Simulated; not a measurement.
# HfO2: single-point calculation

System: HfO2 (P1, 12 atoms in the cell).
Method: DFT r2SCAN, scalar-relativistic, plane waves, PAW, no spin polarisation.

The structure derives from an entry of the Crystallography Open Database. It belongs to a series of runs on one base structure; here: all atoms moved at random (sigma 0.06 A a component), cell strained at random (sigma 0.05). Figures and captions count atoms from 1; the log counts them from 0 in places.

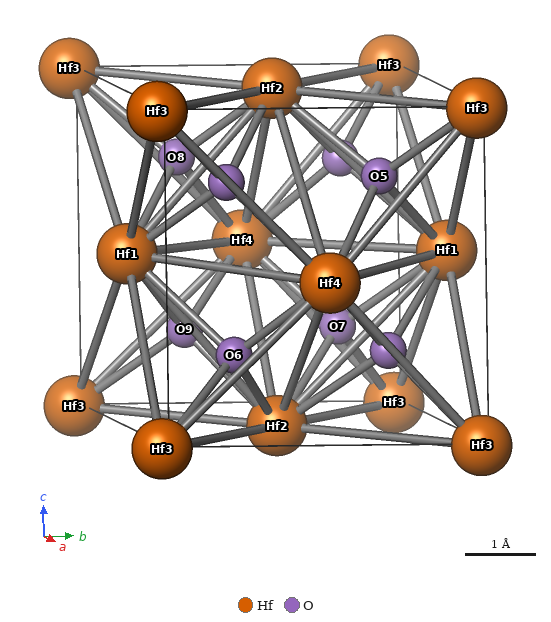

Fig. 1: The input geometry (ball-and-stick view of the cell of the calculation, set on other vectors, seen slightly off an axis; atoms are numbered from 1 in the order of the input). An atom can appear more than once, as a periodic image.

Results in brief

| quantity | value |
| --- | --- |
| outcome | converged |
| space group (tolerance 0.01 Å) | P1 (1) |
| electrons treated | 152 |
| free energy | −67500.0661 eV |
| Fermi energy | 21.423 eV |
| gap on the k-point mesh | 4.27 eV |
| pressure | 63.78 GPa |
| largest force (length of the vector) | 5.932 eV/Å |
| hardware | 2 threads of Oxide Virtual Turin-like (Zen 5), 32 GiB of memory available, shared host |
| wall time | 1.9 min (CPU time 3.7 min) |
| peak memory | 1.3 GiB |

Spin–orbit coupling is left out, which matters for Hf. The cell is under a pressure of 64 GPa at this level, so it is not at its equilibrium volume.

Input file
```yaml
crystal:
  lattice:
    - [4.844685153, 0.073859728, 0.1352311007]
    - [-0.073859728, -4.8289279674, 0.1408232782]
    - [-0.1352311007, 0.1408232782, -4.768189639]
  atoms:
    - { symbol: Hf, position: [0.491565098, 0.9850590175, 0.5042750228] }
    - { symbol: Hf, position: [0.0082337153, 0.5179761394, 0.5263408286] }
    - { symbol: Hf, position: [0.0046276132, 1.0228822621, -0.0034410488] }
    - { symbol: Hf, position: [0.5178584999, 0.491123176, -0.008840171] }
    - { symbol: O, position: [0.2361675006, 0.2612622843, 0.2526099417] }
    - { symbol: O, position: [0.7607640326, 0.7272698257, 0.2381889206] }
    - { symbol: O, position: [0.7459290722, 0.2600256079, 0.7595109746] }
    - { symbol: O, position: [0.2395840012, 0.7564549174, 0.7589299394] }
    - { symbol: O, position: [0.7481980656, 0.7444364518, 0.7396903485] }
    - { symbol: O, position: [0.2452533884, 0.248954188, 0.7415489459] }
    - { symbol: O, position: [0.2514664358, 0.7376426741, 0.2604196599] }
    - { symbol: O, position: [0.7503525772, 0.2469134558, 0.2307666378] }
basis:
  ecutwfc: 500
kpoints:
  mp_grid: { grid: [6, 6, 6] }
hamiltonian:
  xc: r2scan
scf:
  occupations: { method: gaussian, width: 0.05 }
output:
  forces: true
  stress: true
  eigenvalues: true
  write_density: true
  write_potential: true
  elf: true
  volumetric_format: npy
```

Launched with:
```bash
dft run input.yaml --threads 2 --pin off --max-ram 5120MiB --backend cpu --events-out ev --progress --plain --runs-dir out
```

What the program printed
```
Engine: dft, x86_64-unknown-linux-gnu
Pseudopotentials: kind: paw
Pseudopotential: Hf, paw, valence charge 26, recommended cutoff 500 eV (meta_gga), Hf.paw
Pseudopotential: O, paw, valence charge 6, recommended cutoff 500 eV (meta_gga), O.paw
Functional definition: r2SCAN
  parameter k0 = 0.174
  parameter k1 = 0.065
  parameter a1 = 4.9479
  exchange = r2scan_x(k0 = k0, k1 = k1, a1 = a1)
  correlation = r2scan_c
Crystal: 12 atoms, lattice volume = 111.337 Å³
Basis set: ecut = 500 eV, 2813 PW (Γ), exchange–correlation on 144×144×144 points (64 copies of the dense FFT grid, shifted against one another)
Bands: 92, of which v1, the nominal top of the filled ones, is band 76 counted from 1 (75 counted from 0)
Symmetry: 1 space group operations
Space group: P1 (ITA 1), of the structure as read, at distance tolerance 4.8e-5 Å
k-points: 112 of 216 (time reversal used)
Non-local potential: Hf, projectors of the file, l = 0: 3, l = 1: 2, l = 2: 2, l = 3: 3
Non-local potential: O, projectors of the file, l = 0: 2, l = 1: 2, l = 2: 1
PAW form: soft (Blöchl's): semilocal exchange-correlation on the pseudo side does not see the compensation charge
PAW frozen core: Hf, regenerated for the run's functional (the file was generated under x = pbe(κ = 0.804, μ = 0.2195149727645171), c = pbe(β = 0.06672455060314922))
PAW frozen core: O, regenerated for the run's functional (the file was generated under x = pbe(κ = 0.804, μ = 0.2195149727645171), c = pbe(β = 0.06672455060314922))
PAW one-centre angular grid: Hf, 974 points (default); XC on 160 Gauss nodes
PAW one-centre angular grid: O, 302 points (default); XC on 160 Gauss nodes
Initial density: superposition of atomic densities (neutral atoms: chi_scale 0, normalization atom), corrected by the library's trained network
Initial wavefunctions: pseudopotential atomic-orbital guess
Functional: x = r2scan, c = r2scan; τ floored in thin density (d = 2e-4 eV/Å³)
SCF iter   1: F=—  HF=-67499.692086 eV  |F-HF|=—  |Δ(HF+E_count)|=         —  Δρ=1.16e-2  dr2=1.15e-1  dr2_τ=1.19e0  ethr=1.77e-3  ⟨swp⟩=6.0  Hψ=33112  notcnv=0  defer=75
preconditioner: auto → Resta (q_TF=auto, 2.874 Å⁻¹)  ε∞=5.4  [insulator: Δε(μ)=4.391 eV  Ē_g=20.039 eV  σ=0.050 eV  W_gap=1.00  n_scr=38 (ndim 8)  ℏωp=42.2 eV  f_vac=0.046  D(μ)=0.00/eV (n_scr^D=0)  ε∞_Penn≈5.4]
SCF iter   2: F=—  HF=-67500.072309 eV  |F-HF|=—  |Δ(HF+E_count)|=   3.80e-1  Δρ=7.01e-3  dr2=4.68e-2  dr2_τ=4.57e-3  ethr=7.55e-5  ⟨swp⟩=2.0  Hψ=21250  notcnv=0  defer=926
SCF iter   3: F=—  HF=-67500.065781 eV  |F-HF|=—  |Δ(HF+E_count)|=   6.53e-3  Δρ=4.15e-3  dr2=9.18e-3  dr2_τ=1.89e-3  ethr=3.08e-5  ⟨swp⟩=2.0  Hψ=16034  notcnv=0  defer=926
SCF iter   4: F=—  HF=-67500.065913 eV  |F-HF|=—  |Δ(HF+E_count)|=   1.32e-4  Δρ=1.32e-3  dr2=8.65e-4  dr2_τ=1.43e-4  ethr=6.04e-6  ⟨swp⟩=2.7  Hψ=18191  notcnv=0  defer=926
SCF iter   5: F=—  HF=-67500.066074 eV  |F-HF|=—  |Δ(HF+E_count)|=   1.61e-4  Δρ=2.33e-4  dr2=5.94e-5  dr2_τ=6.39e-6  ethr=5.69e-7  ⟨swp⟩=2.0  Hψ=17873  notcnv=0  defer=926
SCF iter   6: F=—  HF=-67500.066073 eV  |F-HF|=—  |Δ(HF+E_count)|=   9.98e-7  Δρ=1.17e-4  dr2=1.24e-5  dr2_τ=1.59e-6  ethr=3.90e-8  ⟨swp⟩=2.0  Hψ=16098  notcnv=0  defer=926
SCF iter   7: F=—  HF=-67500.066072 eV  |F-HF|=—  |Δ(HF+E_count)|=   9.80e-7  Δρ=4.09e-5  dr2=1.77e-6  dr2_τ=1.31e-7  ethr=8.14e-9  ⟨swp⟩=2.0  Hψ=17890  notcnv=0  defer=926
SCF iter   8: F=—  HF=-67500.066072 eV  |F-HF|=—  |Δ(HF+E_count)|=   1.67e-7  Δρ=1.36e-5  dr2=1.66e-7  dr2_τ=3.29e-8  ethr=1.16e-9  ⟨swp⟩=2.0  Hψ=17890  notcnv=0  defer=926
SCF iter   9: F=-67500.066071 eV  HF=-67500.066071 eV  |F-HF|=4.77e-8  |Δ(HF+E_count)|=   1.63e-7  Δρ=8.40e-6  dr2=6.51e-8  dr2_τ=7.61e-9  ethr=6.58e-11  ⟨swp⟩=14.4  Hψ=89105  notcnv=0
SCF 1 converged in 9 iterations: F = -67500.066071 eV  dr2 = 6.51e-8
  greatest PAW one-centre occupation: 0.999 electrons in one spin orbital (limit 2), on the Hf atom at site 0 (counted from 0), in its partial waves of l = 3
```

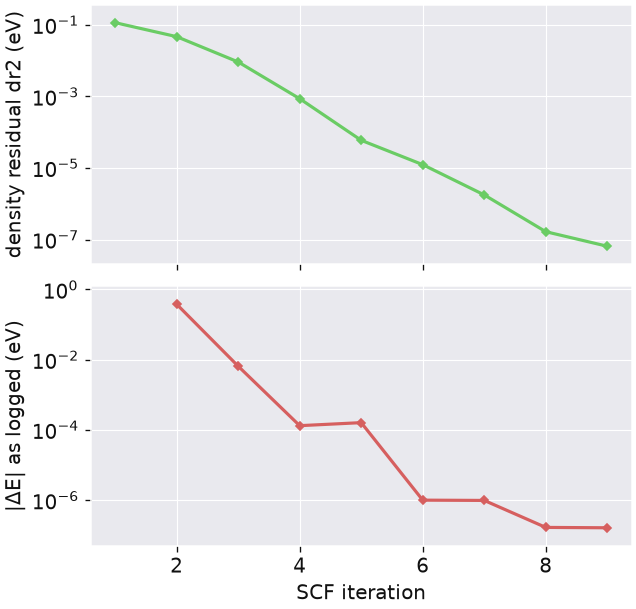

Fig. 2: Convergence of the self-consistent field: density residual dr2 and size of the energy change against the SCF iteration. The residual falls at every step.

```
SCF converged after 9 iterations
Free energy (F): -67500.066071 eV
Harris-Foulkes:  -67500.066071 eV  (|F-HF|=4.77e-8)
Internal energy: -67500.066071 eV  (E = F + TS)
E sigma→0 (E₀):  -67500.066071 eV
Fermi energy:    21.423492 eV
--- Per-component energies (eV) ---
  E_band       = 657.412875
  E_kinetic    = 3173.678282
  E_local      = -21301.960738  (includes V_loc(G=0)·N_el)
  E_nonlocal   = -4596.857737
  E_hartree    = 9975.862272
  E_xc         = -1743.284998
  E_vxc        = -2047.373248  (∫ρ·V_xc dr)
  E_paw        = -29104.273740  (= ΣΔE_a)
  E_vpaw       = 5367.802036  (= ΣTr[D̂ρ^β])
  E_aug_tail   = 0.008451  (compensation charges beyond the density's cutoff)
  E_vtau       = 110.382150  (kinetic-family band-sum trace: ∫τ·v_τ [+ j·A + Jᵃ·Aᵃ] dr)
  E_ewald      = -23904.268423
  E_core_change = 1.030560  (= ΣΔE_core)
  E_smearing   = -0.000000  (= −TS)
  E_closure    = -0.000000  (closes the sum)
  Σ components = -67500.066071   (vs F -67500.066071, Δ=0.00e0)
--- Forces (eV/Å), atoms counted from 1 ---
  atom   1  Hf     1.08521195    -1.32151437     1.83887697
  atom   2  Hf    -2.03129073     3.03452121     4.67491460
  atom   3  Hf    -0.85758244     1.65742921    -1.34625997
  atom   4  Hf    -2.09408829    -0.84914534    -2.13016125
  atom   5  O      2.68530244     0.09482162    -0.59994046
  atom   6  O      0.85085618    -3.30799841    -1.46341104
  atom   7  O      1.67971835     0.96983401     2.33269420
  atom   8  O      3.21735757    -1.71829019    -2.10028115
  atom   9  O     -1.91456631    -1.04108928    -0.15908857
  atom  10  O     -0.33780124     1.14277495     0.26044238
  atom  11  O     -0.48360931    -0.55373279     1.32127285
  atom  12  O     -1.79951235     1.89235573    -2.62903496
  max |Σ_I F_I| component: 3.37e-5 eV/Å
--- Stress (GPa, compression-positive) ---
       60.553165      -5.160924     -10.433861
       -5.160924      62.473387      16.496670
      -10.433860      16.496669      68.306917
  P = ⅓ Tr σ = 63.7778 GPa (637.778 kbar)
--- Band table (eV; the first three rows and the last of 112) ---
  k-point 0: bands = ["-43.0375", "-42.6890", "-42.5550", "-42.5281", "-11.8745", "-11.8110", "-11.7623", "-11.1298", "-11.0770", "-11.0139", "-10.9180", "-10.8866", "-10.8487", "-10.7171", "-10.6468", "-10.6311", "-1.7560", "0.0264", "0.1868", "0.2606", "1.4936", "1.5674", "1.6051", "1.9672", "8.6692", "8.6773", "8.6871", "8.6913", "8.6933", "8.7054", "8.7098", "9.0331", "9.0527", "9.0568", "9.0605", "9.0677", "9.0751", "9.0758", "9.1551", "9.1931", "9.2006", "9.2045", "9.2163", "9.2175", "9.2332", "9.2526", "9.2611", "9.2654", "9.2705", "9.2881", "9.2934", "9.4663", "11.3188", "11.3739", "11.4485", "12.3445", "12.4051", "12.6569", "14.8664", "14.9413", "15.2054", "15.3908", "15.4624", "15.5670", "16.4303", "16.6607", "16.8199", "16.9351", "17.4447", "17.6314", "18.3201", "18.4073", "18.5169", "19.1245", "19.1873", "19.2891", "23.5579", "23.6309", "24.1411", "24.1879", "24.3742", "26.1379", "26.1733", "26.2347", "26.6733", "27.2445", "27.4233", "27.5698", "28.3454", "28.8041", "29.3216", "29.9181"]
  k-point 1: bands = ["-43.0373", "-42.6888", "-42.5538", "-42.5296", "-11.8323", "-11.7576", "-11.7146", "-11.1403", "-11.0993", "-11.0515", "-10.9232", "-10.8942", "-10.8587", "-10.7675", "-10.6683", "-10.6593", "-1.5608", "0.0697", "0.2734", "0.3275", "1.2974", "1.4961", "1.5177", "1.8686", "8.6687", "8.6758", "8.6831", "8.6915", "8.6932", "8.7035", "8.7091", "9.0323", "9.0493", "9.0557", "9.0610", "9.0652", "9.0726", "9.0746", "9.1606", "9.1942", "9.2024", "9.2067", "9.2129", "9.2200", "9.2329", "9.2490", "9.2539", "9.2602", "9.2646", "9.2716", "9.2871", "9.4091", "11.5444", "11.5741", "11.8214", "12.4624", "12.5698", "12.9832", "14.7468", "14.7830", "14.9208", "14.9806", "15.3163", "15.4306", "16.4825", "16.6758", "17.1146", "17.1835", "17.3408", "17.5021", "17.7931", "18.3867", "18.4708", "18.6384", "19.0660", "19.2331", "23.7312", "23.8176", "24.3020", "24.4470", "24.5540", "25.9452", "26.1503", "26.2318", "27.0272", "27.3103", "27.4573", "27.9054", "28.2736", "28.7104", "29.3733", "29.7580"]
  k-point 2: bands = ["-43.0369", "-42.6884", "-42.5509", "-42.5334", "-11.7237", "-11.6152", "-11.5845", "-11.2103", "-11.2011", "-11.1328", "-10.9669", "-10.9052", "-10.8736", "-10.8391", "-10.7171", "-10.6959", "-1.0420", "0.2004", "0.4387", "0.4856", "0.7071", "1.3456", "1.3922", "1.6479", "8.6670", "8.6725", "8.6764", "8.6919", "8.6932", "8.7006", "8.7085", "9.0308", "9.0420", "9.0469", "9.0630", "9.0652", "9.0690", "9.0733", "9.1785", "9.1969", "9.2034", "9.2107", "9.2177", "9.2234", "9.2318", "9.2381", "9.2422", "9.2469", "9.2518", "9.2582", "9.2723", "9.3092", "12.1000", "12.1341", "12.7258", "12.7894", "12.9552", "13.9640", "14.0873", "14.1304", "14.2686", "14.3211", "15.4526", "15.5511", "16.1667", "16.5040", "16.6580", "17.0141", "17.1685", "17.2773", "17.5968", "17.7596", "18.5128", "18.5871", "18.9375", "19.1231", "24.1516", "24.2421", "24.6951", "24.8435", "24.9142", "25.5058", "25.9848", "26.2166", "27.3219", "27.5022", "27.8702", "28.1133", "28.1749", "28.8972", "29.5321", "29.6724"]
  k-point 111: bands = ["-43.0364", "-42.6869", "-42.5492", "-42.5369", "-11.8701", "-11.7546", "-11.6904", "-11.6119", "-10.9687", "-10.9580", "-10.9287", "-10.7760", "-10.7647", "-10.7296", "-10.6576", "-10.6532", "-0.4995", "-0.4692", "-0.3578", "-0.2516", "1.4347", "1.5635", "1.6188", "1.8772", "8.6700", "8.6773", "8.6838", "8.6901", "8.6940", "8.7026", "8.7061", "9.0415", "9.0508", "9.0557", "9.0631", "9.0696", "9.0711", "9.0757", "9.1943", "9.1977", "9.2005", "9.2020", "9.2089", "9.2241", "9.2357", "9.2444", "9.2511", "9.2541", "9.2580", "9.2737", "9.2784", "9.2837", "13.3374", "13.4856", "13.5015", "13.6082", "13.6731", "13.7861", "13.8656", "13.8880", "15.3309", "15.3685", "15.5482", "15.6130", "15.8754", "16.0225", "16.2486", "16.3203", "16.6827", "16.7908", "17.0044", "17.0717", "17.1312", "17.3700", "17.5065", "17.6171", "24.3137", "24.4174", "24.5158", "25.0542", "25.0888", "25.2190", "25.3406", "25.4098", "27.6163", "27.7830", "27.9849", "28.5090", "28.8081", "29.1301", "29.5897", "29.8202"]
```

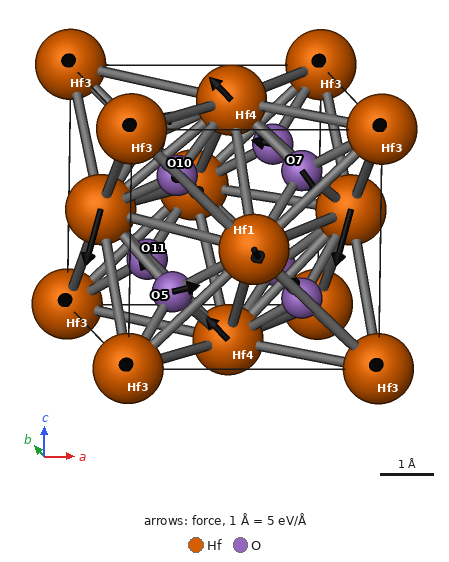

Fig. 3: Forces on the atoms as black arrows (ball-and-stick view of the cell of the calculation, seen slightly off an axis; atoms are numbered from 1 in the order of the input). The largest act on Hf2 (5.93 eV/Å); O8 (4.21 eV/Å); O6 (3.72 eV/Å); O12 (3.71 eV/Å), among others. The geometry is not a stationary point of this energy.

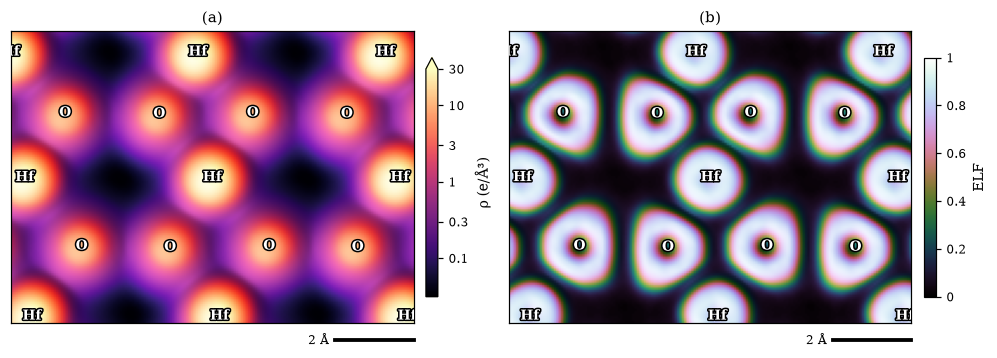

Fig. 4: (a) valence charge density (pseudo); (b) ELF on the (011̄) plane of the conventional cell. Atoms in the plane: Hf and O. Hf–O (1.86 Å): ρ at the midpoint is about 1.4 e/Å³, with its minimum of 1.3 e/Å³ about 1.0 Å from Hf; the ELF peaks at about 0.80 in the valence shell of O, 0.6 Å from its nucleus, and drops to about 0.25 between the two atoms. Hf–Hf (3.21 Å): ρ at the midpoint is about 0.31 e/Å³; the ELF is about 0.10 at the midpoint. Hf–O (1.93 Å): the density is about 1.2 e/Å³ at the midpoint; the ELF peaks at about 0.80 in the valence shell of O, 0.6 Å from its nucleus, and drops to about 0.25 between the two atoms. Hf–O (2.08 Å): the density is about 0.78 e/Å³ at the midpoint; the ELF peaks at about 0.80 in the valence shell of O, 0.6 Å from its nucleus, and drops to about 0.15 between the two atoms. Hf–O (2.10 Å): ρ at the midpoint is about 0.71 e/Å³; the ELF peaks at about 0.80 in the valence shell of O, 0.6 Å from its nucleus, and drops to about 0.15 between the two atoms. Away from the nuclei the density in this plane falls to 0.03 e/Å³ at its lowest. The strong features right at Hf lie inside the PAW spheres (semicore, d or f shells) and say nothing about bonding. The fields are those of the smooth PAW valence density.

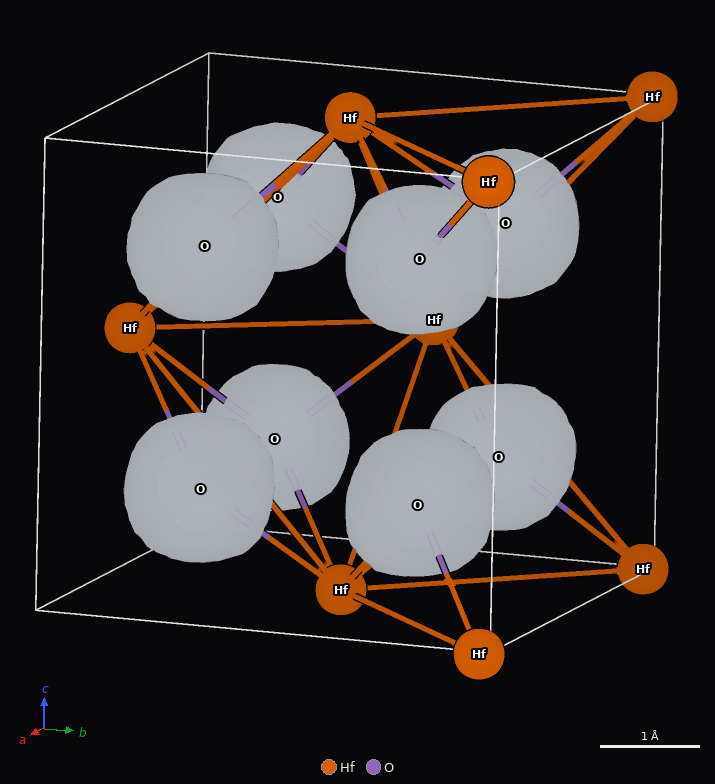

Fig. 5: Isosurface of the ELF at 0.75 (grey), seen at an oblique angle. Core shells and regions of very low density are left out. Sticks mark near contacts. The outline is the cell set on symmetry axes. Profiles from the grid: Hf–O (1.86 Å): the ELF peaks at about 0.80 in the valence shell of O, 0.6 Å from its nucleus, and drops to about 0.25 between the two atoms. Hf–Hf (3.21 Å): the ELF is about 0.10 at the midpoint.
